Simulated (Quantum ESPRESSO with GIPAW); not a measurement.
# Polymorphs of KRb2ScF6 and their 19F parameters

All values are calculated: GIPAW with PBEsol, plane-wave PAW files from pslibrary 1.0.0 recipes, without spin-orbit coupling and without the macroscopic shape term, which differs by a few ppm between crystals (Quantum ESPRESSO with GIPAW, a patched development version). 

The cells are database entries; some may be high-pressure or high-temperature forms.

2 structures of KRb2ScF6 from crystal databases, some of which may be hypothetical or stable only far from ambient conditions:

| form | space group | atoms in the primitive cell | its edges (Å) | geometry | F sites |
| --- | --- | --- | --- | --- | --- |
| A | I4/m | 10 | 6.37, 6.37, 6.37 | atoms relaxed | bound to ScKRb4 (2 atoms); bound to ScKRb4 (4 atoms) |
| B | Fm-3m | 10 | 6.38, 6.38, 6.38 | atoms relaxed | bound to ScKRb4 (6 atoms) |

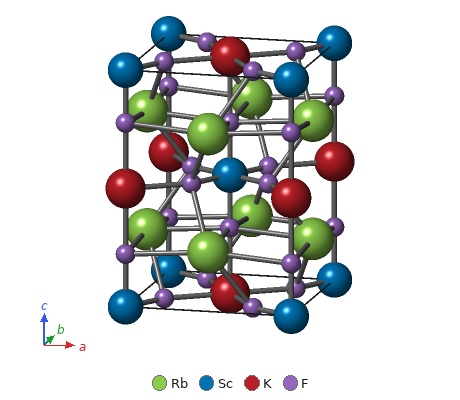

Form A (rubidium green, scandium blue, potassium red, fluorine purple). Some periodic images of atoms are drawn too.

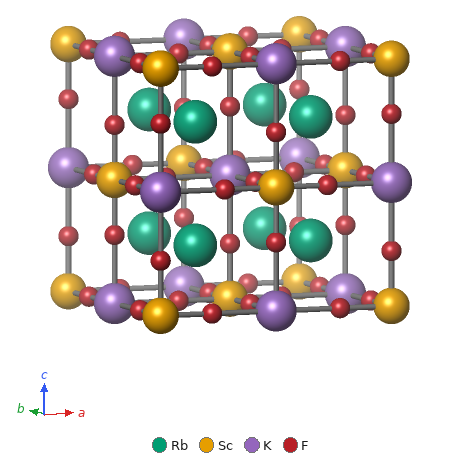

Form B (rubidium teal, scandium orange, potassium purple, fluorine red). Some periodic images of atoms are drawn too.

One of them gives these 19F lines:

| σ_iso (ppm) | relative area | span (ppm) |
| --- | --- | --- |
| 162.4 | 1 | 269.5 |
| 158.0 | 2 | 239.7 |

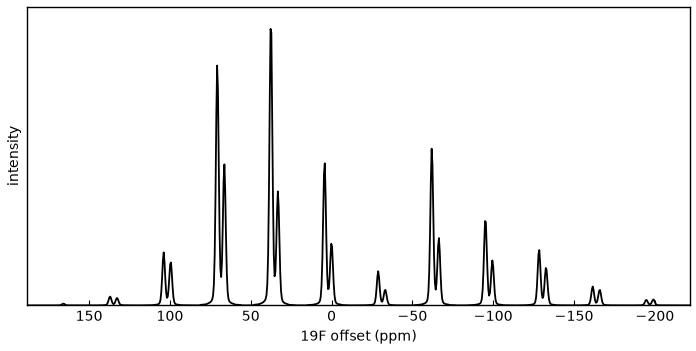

Simulated spectrum: 19F MAS at 25 kHz, 18.8 T (753.5 MHz), lines broadened by 2 ppm; the axis counts ppm from the isotropic position of the most shielded site, as −Δσ; rigid lattice, with dipolar and J couplings left out. Lines over 1.5 % of the strongest (ppm: area): 137.1: 0.03, 132.7: 0.03, 103.9: 0.18, 99.5: 0.15, 70.7: 0.83, 66.4: 0.47, 37.5: 1.00, 33.2: 0.38, 4.3: 0.50, 0.0: 0.21, -28.8: 0.11, -33.2: 0.05, -62.0: 0.54, -66.4: 0.22, -95.2: 0.30, -99.5: 0.15, -128.4: 0.19, -132.7: 0.13, -161.6: 0.06, -165.9: 0.05, -194.7: 0.02, -199.1: 0.02.

Q: Which of the structures gives this set of lines?

Form A (I4/m). The calculated lines of all forms:

| form | σ_iso (ppm) | relative area | span (ppm) |
| --- | --- | --- | --- |
| A | 162.4 | 1 | 269.5 |
| A | 158.0 | 2 | 239.7 |
| B | 165.0 | 1 | 264.2 |

What tells it apart: from B, the number of sites (2 against 1).

Wall times in the study that this comes from, which may hold more runs than are used here (PBEsol, KRb2ScF6, 10 atoms, k-mesh 3×3×3, cutoff 60 Ry), all on 4 MPI ranks of Arm Neoverse V2, shared host:

| program | run | runs | wall time |
| --- | --- | --- | --- |
| Quantum ESPRESSO's pw.x | SCF | 2 | 34 to 41 s each |
| Quantum ESPRESSO's gipaw.x | NMR shieldings | 2 | 3.7 to 6.5 min each |

Each time is that of one step. Some steps read the files of earlier runs, which need not all be listed here.

[Hosts, paths, dates, database ids (printed as entryN), source tags and the programs' standing remarks are cut or masked in the printed files.]

[This study's Quantum ESPRESSO runs used a patched development version (8.0dev).]
